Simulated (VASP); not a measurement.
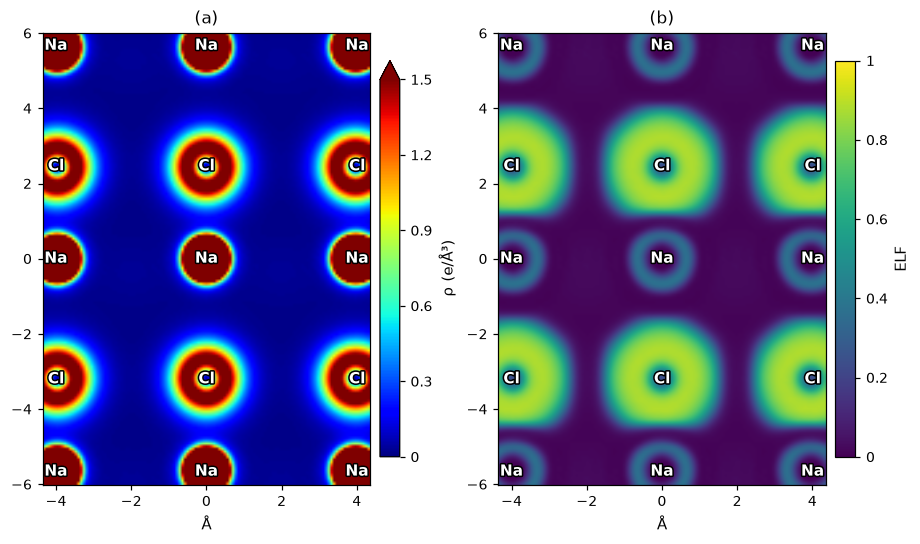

NaCl. (a) valence pseudo-density; (b) ELF on the (010) plane of the conventional cell.

Space group I4mm; changed on purpose from its base cell (one atom moved); not relaxed (largest force 0.8 eV/Å).

These are results of Kohn-Sham DFT of a periodic cell, PBEsol, VASP PAW PBE potentials, recommended in VASP 6.6.1, not measurements.

Core electrons are frozen (PAW), and the valence fields are smoothed inside the atomic spheres.

> Describe what can be read from this map.

The section cuts through Na and Cl sites.
Na–Cl (2.46 Å): ρ is about 0.28 e/Å³ halfway; the ELF peaks at about 0.90 in the valence shell of Cl, 0.8 Å from its nucleus, and falls to about 0.05 next to Na; a largely ionic contact.
Between the atoms the lowest density in this plane is 0.01 e/Å³.

> Does the calculation make it a metal, or give it a gap?

It is gapped, with a Kohn–Sham gap of 4.9 eV on the k-point mesh, an upper bound to the gap of this method.

The PBEsol single point behind this (2 atoms in its input) took 40 s (wall time) on one MPI rank of Intel Xeon Platinum 8488C (Sapphire Rapids). Launch command: `mpirun -np 1 vasp_std > vasp.out`. The host was shared, so the time is rough.
